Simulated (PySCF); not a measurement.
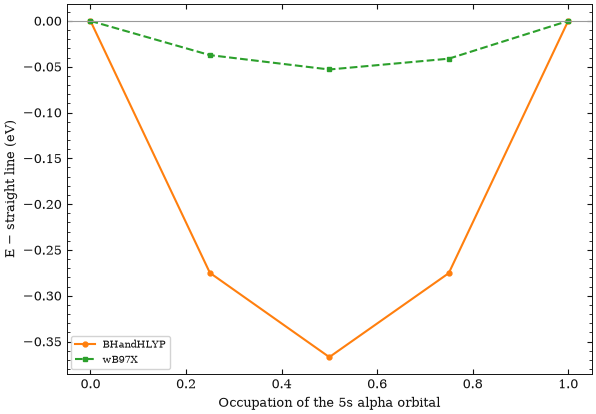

One 5s alpha orbital of neutral molybdenum ([Kr] 4d⁵ 5s) is emptied in steps. The plot gives the energy less the straight line between the integer ends. PySCF, jorge-DZP-DKH, spin-free X2C-1e, unrestricted single determinants, no spin-orbit coupling.

Question: What do the curves say about each method?

Answer: BHandHLYP: convex (delocalisation error), largest departure −0.37 eV, removal energy 7.434 eV; wB97X: convex (delocalisation error), largest departure −0.053 eV, removal energy 7.111 eV. The measured removal energy is 7.092 eV. The exact energy is a straight line between whole electron numbers.

Cost: of two timed runs behind this, the shorter took 5.3 s of wall time and the longer 6.1 s, on one thread of Arm Neoverse V1. The hosts were shared with other jobs, which can slow a run.
